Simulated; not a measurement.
# GaNH (quartet): wB97M-V, B2PLYP, RPA-PBE over vertical spin and charge gaps and displaced geometries, cc-pVDZ

Aim: run GaNH (quartet) with these functionals over vertical spin and charge gaps and displaced geometries, and hold them against the top wave-function level at the same points.

Method: cc-pVDZ, all electrons in the functionals, frozen cores in the correlation of double hybrids and RPA; program: unnamed code, Gaussian basis.

To be run: wB97M-V, B2PLYP, RPA-PBE, at charge 0, quartet; charge 0, doublet; charge 0, sextet; charge 1, triplet; charge 1, quintet; displaced geometry v1; displaced geometry v2.

21 further runs of the same task are left out: 8 for a known fault of the program, 3 that didn't finish, 10 set aside as unsound or not needed.

**1. The system**

The geometry is a PBE0/def2-TZVP stationary point (not a proven minimum). No spin-orbit coupling is included. The filled d shell of Ga may be among the frozen orbitals whatever the setting's name suggests; the logs give the count.

3 atoms, charge 0, spin multiplicity 4.

Atoms are counted from 1 here; the program's logs count them from 0.

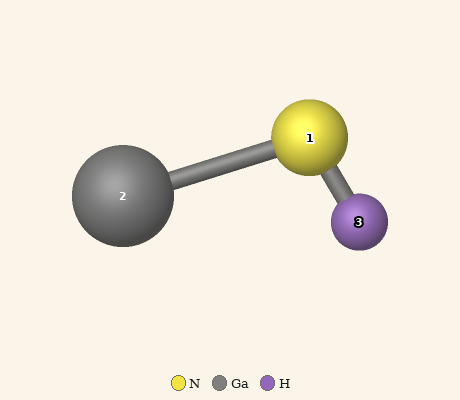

The geometry (nitrogen yellow, gallium grey, hydrogen purple); atoms are numbered from 1 in the order of the file.

No dispersion term is added; wB97M-V holds VV10 nonlocal correlation.

The geometry shown and the zero of energy belong to the point charge 0, quartet. The yardstick, UCCSDT(Q), and other wave-function levels (R restricted, U unrestricted, valence and pair active spaces) come from earlier runs.

**2. wB97M-V, charge 0, quartet**

Contents of in.yaml:

```yaml
crystal:
  periodic: [false, false, false]
  atoms:
    - {symbol: N, position_ang: [0.000000, -0.129588, 1.686081]}
    - {symbol: Ga, position_ang: [0.000000, 0.013637, -0.367511]}
    - {symbol: H, position_ang: [0.000000, 0.857448, 1.991733]}
basis:
  gaussian: {orbitals: cc-pVDZ}
magnetization: {spin_polarized: true, initial_magnetization: 3}
hamiltonian: {xc: {name: wB97M-V}}
output: {forces: true, orbitals: {seedname: orbitals}}
```

Command:

```
dft run in.yaml --threads 1 --pin off --events-out ev --progress --plain --max-ram 2393MiB
```

The program printed, cut to the lines that bear on the results:

```text
Functional definition: wB97M-V
  name "wB97M-V"
  cite "Mardirossian & Head-Gordon, J. Chem. Phys. 144, 214110 (2016) doi:10.1063/1.4952647"
  cite "Becke, J. Chem. Phys. 107, 8554 (1997) doi:10.1063/1.475007"
  cite "Vydrov & Van Voorhis, J. Chem. Phys. 133, 244103 (2010) doi:10.1063/1.3521275"
  # Of w^i u^j: cxij and so on, Table III.
[...]
  gx(w, u) = 1 - cx + cx01*u + cx10*w
  gss(w, u) = css00 + css04*u^4 + css10*w + css20*w^2 + css43*w^4*u^3
  gos(w, u) = cos00 + cos10*w + (cos20 + cos21*u)*w^2 + (cos60 + cos61*u)*w^6
[...]
      + integral(e_c_pw_mod_opposite_spin*gos(b97_w_opposite, b97_u_opposite)) + vv10(b, c)
504 factors; integrals over basis functions are off by at most 1.4e-3 eV
132 factors; integrals over basis functions are off by at most 1.3e-5 eV
[...]
mean field -53875.40037176 eV, -1979.8844456042 hartree, gradient 4.7e-6 eV, S^2 3.767345; 1 other end points of the search recorded, 0 dependent functions left out
[...]
reference -53875.40040275 eV, -1979.8844467429 hartree; 21, 18 occupied and 25, 28 virtual orbitals, 504 factors
Total energy: -53875.40040275 eV, -1979.8844467429 hartree
Atom 0 at     0.000000    -0.129588     1.686081 Å, force    -0.000000    -0.378886     0.308086 eV/Å
Atom 1 at     0.000000     0.013637    -0.367511 Å, force     0.000000     0.035317    -0.398877 eV/Å
Atom 2 at     0.000000     0.857448     1.991733 Å, force     0.000000     0.343569     0.090791 eV/Å
Dipole moment:     0.000000     0.213907     0.146799 e Å
```

It took 14 s on 1 thread of Arm Neoverse V2, shared host.

From the report: ⟨S²⟩ of the determinant 3.767 (pure quartet: 3.75).

**3. wB97M-V, charge 0, doublet**

in.yaml: that of step 2 with these lines changed.

```diff
@@ -8,4 +8,4 @@
   gaussian: {orbitals: cc-pVDZ}
-magnetization: {spin_polarized: true, initial_magnetization: 3}
+magnetization: {spin_polarized: true, initial_magnetization: 1}
 hamiltonian: {xc: {name: wB97M-V}}
-output: {forces: true, orbitals: {seedname: orbitals}}
+output: {orbitals: {seedname: orbitals}}
```

The command is unchanged.

The program printed, cut to the lines that bear on the results:

```text
Functional definition: wB97M-V
  name "wB97M-V"
  cite "Mardirossian & Head-Gordon, J. Chem. Phys. 144, 214110 (2016) doi:10.1063/1.4952647"
  cite "Becke, J. Chem. Phys. 107, 8554 (1997) doi:10.1063/1.475007"
  cite "Vydrov & Van Voorhis, J. Chem. Phys. 133, 244103 (2010) doi:10.1063/1.3521275"
  # Of w^i u^j: cxij and so on, Table III.
[...]
  gx(w, u) = 1 - cx + cx01*u + cx10*w
  gss(w, u) = css00 + css04*u^4 + css10*w + css20*w^2 + css43*w^4*u^3
  gos(w, u) = cos00 + cos10*w + (cos20 + cos21*u)*w^2 + (cos60 + cos61*u)*w^6
[...]
      + integral(e_c_pw_mod_opposite_spin*gos(b97_w_opposite, b97_u_opposite)) + vv10(b, c)
504 factors; integrals over basis functions are off by at most 1.4e-3 eV
132 factors; integrals over basis functions are off by at most 1.3e-5 eV
[...]
mean field -53877.92988946 eV, -1979.9774036651 hartree, gradient 4.5e-6 eV, S^2 0.755356; 2 other end points of the search recorded, 0 dependent functions left out
reference -53877.92992320 eV, -1979.9774049050 hartree; 20, 19 occupied and 26, 27 virtual orbitals, 504 factors
Total energy: -53877.92992320 eV, -1979.9774049050 hartree
```

It took 19 s on 1 thread of Arm Neoverse V2, shared host.

From the report: ⟨S²⟩ of the determinant 0.755 (pure doublet: 0.75).

From charge 0, quartet: -2.530 eV.

**4. wB97M-V, charge 0, sextet**

in.yaml: that of step 3 with these lines changed.

```diff
@@ -8,3 +8,3 @@
   gaussian: {orbitals: cc-pVDZ}
-magnetization: {spin_polarized: true, initial_magnetization: 1}
+magnetization: {spin_polarized: true, initial_magnetization: 5}
 hamiltonian: {xc: {name: wB97M-V}}
```

Same command.

The program printed, cut to the lines that bear on the results:

```text
Functional definition: wB97M-V
  name "wB97M-V"
  cite "Mardirossian & Head-Gordon, J. Chem. Phys. 144, 214110 (2016) doi:10.1063/1.4952647"
  cite "Becke, J. Chem. Phys. 107, 8554 (1997) doi:10.1063/1.475007"
  cite "Vydrov & Van Voorhis, J. Chem. Phys. 133, 244103 (2010) doi:10.1063/1.3521275"
  # Of w^i u^j: cxij and so on, Table III.
[...]
  gx(w, u) = 1 - cx + cx01*u + cx10*w
  gss(w, u) = css00 + css04*u^4 + css10*w + css20*w^2 + css43*w^4*u^3
  gos(w, u) = cos00 + cos10*w + (cos20 + cos21*u)*w^2 + (cos60 + cos61*u)*w^6
[...]
      + integral(e_c_pw_mod_opposite_spin*gos(b97_w_opposite, b97_u_opposite)) + vv10(b, c)
504 factors; integrals over basis functions are off by at most 1.4e-3 eV
132 factors; integrals over basis functions are off by at most 1.3e-5 eV
[...]
mean field -53870.39824078 eV, -1979.7006206813 hartree, gradient 4.4e-5 eV, S^2 8.756486; 0 other end points of the search recorded, 0 dependent functions left out
reference -53870.39827045 eV, -1979.7006217715 hartree; 22, 17 occupied and 24, 29 virtual orbitals, 504 factors
Total energy: -53870.39827045 eV, -1979.7006217715 hartree
```

Run time: 7 s. Hardware: 1 thread of Arm Neoverse V2, shared host.

From the report: ⟨S²⟩ of the determinant 8.756 (pure sextet: 8.75).

From charge 0, quartet: +5.002 eV.

**5. wB97M-V, charge 1, triplet**

in.yaml: that of step 4 with these lines changed.

```diff
@@ -8,4 +8,5 @@
   gaussian: {orbitals: cc-pVDZ}
-magnetization: {spin_polarized: true, initial_magnetization: 5}
+total_charge: 1
+magnetization: {spin_polarized: true, initial_magnetization: 2}
 hamiltonian: {xc: {name: wB97M-V}}
-output: {orbitals: {seedname: orbitals}}
+output: {forces: true, orbitals: {seedname: orbitals}}
```

The command is unchanged.

The program printed, cut to the lines that bear on the results:

```text
Functional definition: wB97M-V
  name "wB97M-V"
  cite "Mardirossian & Head-Gordon, J. Chem. Phys. 144, 214110 (2016) doi:10.1063/1.4952647"
  cite "Becke, J. Chem. Phys. 107, 8554 (1997) doi:10.1063/1.475007"
  cite "Vydrov & Van Voorhis, J. Chem. Phys. 133, 244103 (2010) doi:10.1063/1.3521275"
  # Of w^i u^j: cxij and so on, Table III.
[...]
  gx(w, u) = 1 - cx + cx01*u + cx10*w
  gss(w, u) = css00 + css04*u^4 + css10*w + css20*w^2 + css43*w^4*u^3
  gos(w, u) = cos00 + cos10*w + (cos20 + cos21*u)*w^2 + (cos60 + cos61*u)*w^6
[...]
      + integral(e_c_pw_mod_opposite_spin*gos(b97_w_opposite, b97_u_opposite)) + vv10(b, c)
504 factors; integrals over basis functions are off by at most 1.4e-3 eV
132 factors; integrals over basis functions are off by at most 1.3e-5 eV
[...]
mean field -53869.82514753 eV, -1979.6795598927 hartree, gradient 5.3e-5 eV, S^2 2.020415; 0 other end points of the search recorded, 0 dependent functions left out
[...]
reference -53869.82518089 eV, -1979.6795611188 hartree; 20, 18 occupied and 26, 28 virtual orbitals, 504 factors
Total energy: -53869.82518089 eV, -1979.6795611188 hartree
Atom 0 at     0.000000    -0.129588     1.686081 Å, force    -0.000000    -0.397869     0.053581 eV/Å
Atom 1 at     0.000000     0.013637    -0.367511 Å, force     0.000000    -0.152408    -0.632932 eV/Å
Atom 2 at     0.000000     0.857448     1.991733 Å, force     0.000000     0.550276     0.579351 eV/Å
Dipole moment:     0.000000     0.239762     0.051166 e Å
```

Wall time 7.5 s (1 thread of Arm Neoverse V2, shared host).

From the report: ⟨S²⟩ of the determinant 2.020 (pure triplet: 2.00).

From charge 0, quartet: +5.575 eV.

**6. wB97M-V, charge 1, quintet**

in.yaml: that of step 5 with these lines changed.

```diff
@@ -9,3 +9,3 @@
 total_charge: 1
-magnetization: {spin_polarized: true, initial_magnetization: 2}
+magnetization: {spin_polarized: true, initial_magnetization: 4}
 hamiltonian: {xc: {name: wB97M-V}}
```

Same command.

The program printed, cut to the lines that bear on the results:

```text
Functional definition: wB97M-V
  name "wB97M-V"
  cite "Mardirossian & Head-Gordon, J. Chem. Phys. 144, 214110 (2016) doi:10.1063/1.4952647"
  cite "Becke, J. Chem. Phys. 107, 8554 (1997) doi:10.1063/1.475007"
  cite "Vydrov & Van Voorhis, J. Chem. Phys. 133, 244103 (2010) doi:10.1063/1.3521275"
  # Of w^i u^j: cxij and so on, Table III.
[...]
  gx(w, u) = 1 - cx + cx01*u + cx10*w
  gss(w, u) = css00 + css04*u^4 + css10*w + css20*w^2 + css43*w^4*u^3
  gos(w, u) = cos00 + cos10*w + (cos20 + cos21*u)*w^2 + (cos60 + cos61*u)*w^6
[...]
      + integral(e_c_pw_mod_opposite_spin*gos(b97_w_opposite, b97_u_opposite)) + vv10(b, c)
504 factors; integrals over basis functions are off by at most 1.4e-3 eV
132 factors; integrals over basis functions are off by at most 1.3e-5 eV
[...]
mean field -53864.42284105 eV, -1979.4810287916 hartree, gradient 6.9e-6 eV, S^2 6.007204; 1 other end points of the search recorded, 0 dependent functions left out
[...]
reference -53864.42287340 eV, -1979.4810299804 hartree; 21, 17 occupied and 25, 29 virtual orbitals, 504 factors
Total energy: -53864.42287340 eV, -1979.4810299804 hartree
Atom 0 at     0.000000    -0.129588     1.686081 Å, force    -0.000000     0.984538    -0.644399 eV/Å
Atom 1 at     0.000000     0.013637    -0.367511 Å, force     0.000000    -0.848388    -1.261638 eV/Å
Atom 2 at     0.000000     0.857448     1.991733 Å, force     0.000000    -0.136150     1.906037 eV/Å
Dipole moment:     0.000000     0.247560     0.532008 e Å
```

It took 13 s on 1 thread of Arm Neoverse V2, shared host.

From the report: ⟨S²⟩ of the determinant 6.007 (pure quintet: 6.00).

From charge 0, quartet: +10.978 eV.

**7. wB97M-V, displaced geometry v1**

Contents of in.yaml:

```yaml
crystal:
  periodic: [false, false, false]
  atoms:
    - {symbol: N, position_ang: [0.000125, -0.116819, 1.695897]}
    - {symbol: Ga, position_ang: [-0.000708, 0.010264, -0.368848]}
    - {symbol: H, position_ang: [0.047256, 0.913385, 1.947783]}
basis:
  gaussian: {orbitals: cc-pVDZ}
magnetization: {spin_polarized: true, initial_magnetization: 3}
hamiltonian: {xc: {name: wB97M-V}}
output: {orbitals: {seedname: orbitals}}
```

The command is unchanged.

The program printed, cut to the lines that bear on the results:

```text
Functional definition: wB97M-V
  name "wB97M-V"
  cite "Mardirossian & Head-Gordon, J. Chem. Phys. 144, 214110 (2016) doi:10.1063/1.4952647"
  cite "Becke, J. Chem. Phys. 107, 8554 (1997) doi:10.1063/1.475007"
  cite "Vydrov & Van Voorhis, J. Chem. Phys. 133, 244103 (2010) doi:10.1063/1.3521275"
  # Of w^i u^j: cxij and so on, Table III.
[...]
  gx(w, u) = 1 - cx + cx01*u + cx10*w
  gss(w, u) = css00 + css04*u^4 + css10*w + css20*w^2 + css43*w^4*u^3
  gos(w, u) = cos00 + cos10*w + (cos20 + cos21*u)*w^2 + (cos60 + cos61*u)*w^6
[...]
      + integral(e_c_pw_mod_opposite_spin*gos(b97_w_opposite, b97_u_opposite)) + vv10(b, c)
506 factors; integrals over basis functions are off by at most 6.0e-4 eV
132 factors; integrals over basis functions are off by at most 1.3e-5 eV
[...]
mean field -53875.39738464 eV, -1979.8843358297 hartree, gradient 5.5e-6 eV, S^2 3.767993; 1 other end points of the search recorded, 0 dependent functions left out
reference -53875.39741562 eV, -1979.8843369682 hartree; 21, 18 occupied and 25, 28 virtual orbitals, 506 factors
Total energy: -53875.39741562 eV, -1979.8843369682 hartree
```

Run time: 12 s. Hardware: 1 thread of Arm Neoverse V2, shared host.

From the report: ⟨S²⟩ of the determinant 3.768 (pure quartet: 3.75).

From charge 0, quartet: +0.003 eV.

**8. wB97M-V, displaced geometry v2**

Contents of in.yaml:

```yaml
crystal:
  periodic: [false, false, false]
  atoms:
    - {symbol: N, position_ang: [0.136710, -0.136192, 1.676501]}
    - {symbol: Ga, position_ang: [-0.028164, 0.015407, -0.365497]}
    - {symbol: H, position_ang: [0.048456, 0.826794, 1.985566]}
basis:
  gaussian: {orbitals: cc-pVDZ}
magnetization: {spin_polarized: true, initial_magnetization: 3}
hamiltonian: {xc: {name: wB97M-V}}
output: {orbitals: {seedname: orbitals}}
```

The command is unchanged.

The program printed, cut to the lines that bear on the results:

```text
Functional definition: wB97M-V
  name "wB97M-V"
  cite "Mardirossian & Head-Gordon, J. Chem. Phys. 144, 214110 (2016) doi:10.1063/1.4952647"
  cite "Becke, J. Chem. Phys. 107, 8554 (1997) doi:10.1063/1.475007"
  cite "Vydrov & Van Voorhis, J. Chem. Phys. 133, 244103 (2010) doi:10.1063/1.3521275"
  # Of w^i u^j: cxij and so on, Table III.
[...]
  gx(w, u) = 1 - cx + cx01*u + cx10*w
  gss(w, u) = css00 + css04*u^4 + css10*w + css20*w^2 + css43*w^4*u^3
  gos(w, u) = cos00 + cos10*w + (cos20 + cos21*u)*w^2 + (cos60 + cos61*u)*w^6
[...]
      + integral(e_c_pw_mod_opposite_spin*gos(b97_w_opposite, b97_u_opposite)) + vv10(b, c)
504 factors; integrals over basis functions are off by at most 1.3e-3 eV
132 factors; integrals over basis functions are off by at most 1.3e-5 eV
[...]
mean field -53875.38529957 eV, -1979.8838917116 hartree, gradient 5.4e-6 eV, S^2 3.767071; 1 other end points of the search recorded, 0 dependent functions left out
reference -53875.38533050 eV, -1979.8838928480 hartree; 21, 18 occupied and 25, 28 virtual orbitals, 504 factors
Total energy: -53875.38533050 eV, -1979.8838928480 hartree
```

It took 12 s on 1 thread of Arm Neoverse V2, shared host.

From the report: ⟨S²⟩ of the determinant 3.767 (pure quartet: 3.75).

From charge 0, quartet: +0.015 eV.

**9. B2PLYP, charge 0, quartet**

Contents of in.yaml:

```yaml
crystal:
  periodic: [false, false, false]
  atoms:
    - {symbol: N, position_ang: [0.000000, -0.129588, 1.686081]}
    - {symbol: Ga, position_ang: [0.000000, 0.013637, -0.367511]}
    - {symbol: H, position_ang: [0.000000, 0.857448, 1.991733]}
basis:
  gaussian: {orbitals: cc-pVDZ}
magnetization: {spin_polarized: true, initial_magnetization: 3}
hamiltonian: {xc: {name: B2PLYP}}
correlation: {electrons: outside_noble_gas}
```

Launched as before.

The program printed, cut to the lines that bear on the results:

```text
Functional definition: B2PLYP
  name "B2PLYP"
  cite "Grimme, J. Chem. Phys. 124, 034108 (2006) doi:10.1063/1.2148954"
  cite "Becke, Phys. Rev. A 38, 3098 (1988) doi:10.1103/PhysRevA.38.3098"
  cite "Lee, Yang & Parr, Phys. Rev. B 37, 785 (1988) doi:10.1103/PhysRevB.37.785"
[...]
504 factors; integrals over basis functions are off by at most 1.4e-3 eV
[...]
mean field -53864.62857898 eV, -1979.4885895208 hartree, gradient 6.3e-6 eV, S^2 3.775905; 2 other end points of the search recorded, 0 dependent functions left out
15 core orbitals not correlated, not the lowest: weight in the atoms' cores, before any rotation towards them, 0.528 or more for the frozen orbitals, at most 0.499 for the correlated occupied ones
reference -53864.62869186 eV, -1979.4885936694 hartree; 6, 3 occupied and 25, 28 virtual orbitals, 504 factors
second order -5.32775658 eV of doubles, -0.00000000 eV of singles
Total energy: -53866.06718614 eV, -1979.5414573590 hartree
```

It took 3.7 s on 1 thread of Arm Neoverse V2, shared host.

From the report: ⟨S²⟩ of the determinant 3.776 (pure quartet: 3.75).

**10. B2PLYP, charge 0, doublet**

in.yaml: that of step 9 with these lines changed.

```diff
@@ -8,3 +8,3 @@
   gaussian: {orbitals: cc-pVDZ}
-magnetization: {spin_polarized: true, initial_magnetization: 3}
+magnetization: {spin_polarized: true, initial_magnetization: 1}
 hamiltonian: {xc: {name: B2PLYP}}
```

The command is unchanged.

The program printed, cut to the lines that bear on the results:

```text
Functional definition: B2PLYP
  name "B2PLYP"
  cite "Grimme, J. Chem. Phys. 124, 034108 (2006) doi:10.1063/1.2148954"
  cite "Becke, Phys. Rev. A 38, 3098 (1988) doi:10.1103/PhysRevA.38.3098"
  cite "Lee, Yang & Parr, Phys. Rev. B 37, 785 (1988) doi:10.1103/PhysRevB.37.785"
[...]
504 factors; integrals over basis functions are off by at most 1.4e-3 eV
[...]
mean field -53866.86113579 eV, -1979.5706344705 hartree, gradient 2.0e-6 eV, S^2 0.757205; 5 other end points of the search recorded, 0 dependent functions left out
15 core orbitals not correlated: weight in the atoms' cores, before any rotation towards them, 0.954 or more for the frozen orbitals, at most 0.044 for the correlated occupied ones
reference -53866.86124958 eV, -1979.5706386520 hartree; 5, 4 occupied and 26, 27 virtual orbitals, 504 factors
second order -6.23286763 eV of doubles, -0.00000000 eV of singles
Total energy: -53868.54412384 eV, -1979.6324831404 hartree
```

Run time: 6 s. Hardware: 1 thread of Arm Neoverse V2, shared host.

From the report: ⟨S²⟩ of the determinant 0.757 (pure doublet: 0.75).

From charge 0, quartet: -2.477 eV.

**11. B2PLYP, charge 0, sextet**

in.yaml: that of step 10 with these lines changed.

```diff
@@ -8,3 +8,3 @@
   gaussian: {orbitals: cc-pVDZ}
-magnetization: {spin_polarized: true, initial_magnetization: 1}
+magnetization: {spin_polarized: true, initial_magnetization: 5}
 hamiltonian: {xc: {name: B2PLYP}}
```

The command is unchanged.

The program printed, cut to the lines that bear on the results:

```text
Functional definition: B2PLYP
  name "B2PLYP"
  cite "Grimme, J. Chem. Phys. 124, 034108 (2006) doi:10.1063/1.2148954"
  cite "Becke, Phys. Rev. A 38, 3098 (1988) doi:10.1103/PhysRevA.38.3098"
  cite "Lee, Yang & Parr, Phys. Rev. B 37, 785 (1988) doi:10.1103/PhysRevB.37.785"
[...]
504 factors; integrals over basis functions are off by at most 1.4e-3 eV
[...]
mean field -53860.10791797 eV, -1979.3224582930 hartree, gradient 4.8e-6 eV, S^2 8.758917; 0 other end points of the search recorded, 0 dependent functions left out
15 core orbitals not correlated, not the lowest: weight in the atoms' cores, before any rotation towards them, 0.916 or more for the frozen orbitals, at most 0.084 for the correlated occupied ones
reference -53860.10803201 eV, -1979.3224624839 hartree; 7, 2 occupied and 24, 29 virtual orbitals, 504 factors
second order -3.92256056 eV of doubles, -0.00000000 eV of singles
Total energy: -53861.16712336 eV, -1979.3613833731 hartree
```

Run time: 1.8 s. Hardware: 1 thread of Arm Neoverse V2, shared host.

From the report: ⟨S²⟩ of the determinant 8.759 (pure sextet: 8.75).

From charge 0, quartet: +4.900 eV.

**12. B2PLYP, charge 1, triplet**

in.yaml: that of step 11 with these lines changed.

```diff
@@ -8,3 +8,4 @@
   gaussian: {orbitals: cc-pVDZ}
-magnetization: {spin_polarized: true, initial_magnetization: 5}
+total_charge: 1
+magnetization: {spin_polarized: true, initial_magnetization: 2}
 hamiltonian: {xc: {name: B2PLYP}}
```

Same command.

The program printed, cut to the lines that bear on the results:

```text
Functional definition: B2PLYP
  name "B2PLYP"
  cite "Grimme, J. Chem. Phys. 124, 034108 (2006) doi:10.1063/1.2148954"
  cite "Becke, Phys. Rev. A 38, 3098 (1988) doi:10.1103/PhysRevA.38.3098"
  cite "Lee, Yang & Parr, Phys. Rev. B 37, 785 (1988) doi:10.1103/PhysRevB.37.785"
[...]
504 factors; integrals over basis functions are off by at most 1.4e-3 eV
[...]
mean field -53859.21177328 eV, -1979.2895255832 hartree, gradient 2.5e-6 eV, S^2 2.029979; 1 other end points of the search recorded, 0 dependent functions left out
15 core orbitals not correlated: weight in the atoms' cores, before any rotation towards them, 0.798 or more for the frozen orbitals, at most 0.200 for the correlated occupied ones
reference -53859.21188196 eV, -1979.2895295770 hartree; 5, 3 occupied and 26, 28 virtual orbitals, 504 factors
second order -4.88232867 eV of doubles, -0.00000000 eV of singles
Total energy: -53860.53011070 eV, -1979.3379735897 hartree
```

Wall time 2.5 s (1 thread of Arm Neoverse V2, shared host).

From the report: ⟨S²⟩ of the determinant 2.030 (pure triplet: 2.00).

From charge 0, quartet: +5.537 eV.

**13. B2PLYP, charge 1, quintet**

in.yaml: that of step 12 with these lines changed.

```diff
@@ -9,3 +9,3 @@
 total_charge: 1
-magnetization: {spin_polarized: true, initial_magnetization: 2}
+magnetization: {spin_polarized: true, initial_magnetization: 4}
 hamiltonian: {xc: {name: B2PLYP}}
```

Launched as before.

The program printed, cut to the lines that bear on the results:

```text
Functional definition: B2PLYP
  name "B2PLYP"
  cite "Grimme, J. Chem. Phys. 124, 034108 (2006) doi:10.1063/1.2148954"
  cite "Becke, Phys. Rev. A 38, 3098 (1988) doi:10.1103/PhysRevA.38.3098"
  cite "Lee, Yang & Parr, Phys. Rev. B 37, 785 (1988) doi:10.1103/PhysRevB.37.785"
[...]
504 factors; integrals over basis functions are off by at most 1.4e-3 eV
[...]
mean field -53854.25309534 eV, -1979.1072975301 hartree, gradient 3.2e-6 eV, S^2 6.009289; 4 other end points of the search recorded, 0 dependent functions left out
15 core orbitals not correlated, not the lowest: weight in the atoms' cores, before any rotation towards them, 0.618 or more for the frozen orbitals, at most 0.437 for the correlated occupied ones
reference -53854.25320897 eV, -1979.1073017057 hartree; 6, 2 occupied and 25, 29 virtual orbitals, 504 factors
second order -3.77794372 eV of doubles, -0.00000000 eV of singles
Total energy: -53855.27325377 eV, -1979.1447876609 hartree
```

Wall time 4.8 s (1 thread of Arm Neoverse V2, shared host).

From the report: ⟨S²⟩ of the determinant 6.009 (pure quintet: 6.00).

From charge 0, quartet: +10.794 eV.

[end of part 1 of 2]
